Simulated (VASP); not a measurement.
# YbAl₃: density of states

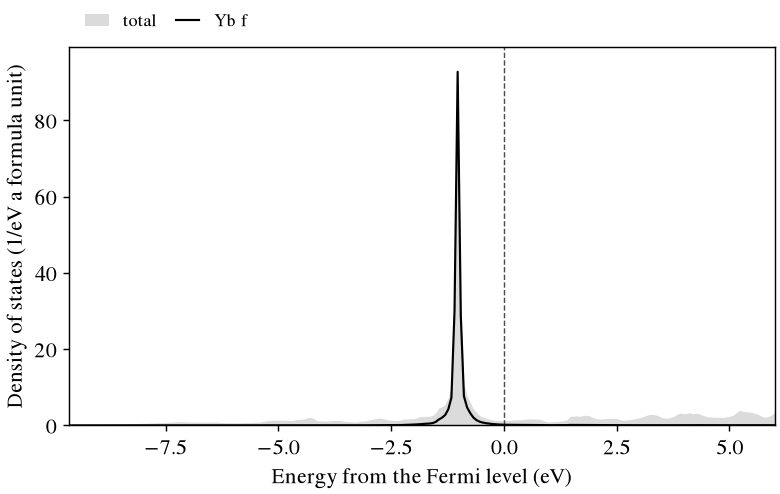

YbAl₃ in the cubic space group Pm3̄m, a = 4.203 Å. A PBEsol+U calculation with U = 5 eV on Yb f in VASP (8 × 8 × 8 k-points). The cell was relaxed with PBEsol+U. Zero is the Fermi level.

At the Fermi level there are 1.3 states per eV and formula unit. That is little beside the 8.9 that the 2 eV below average. The filled states reach without a break from zero down to about −9.1 eV and hold 25 electrons a formula unit; taken together they are mostly Yb f (about 55 %). The run's other 8 electrons a formula unit lie deeper. The run allowed for magnetic moments and ended with none. Shares are parts of the total, and like the curves by orbital they count only what lies inside spheres round the atoms.

The run (VASP, SCF and DOS, PBEsol+U, spin-polarised, YbAl3, 4 atoms, k-mesh 8×8×8, cutoff 450 eV) took 24 s on 8 MPI ranks of Intel Xeon 6975P-C (Granite Rapids), shared host.
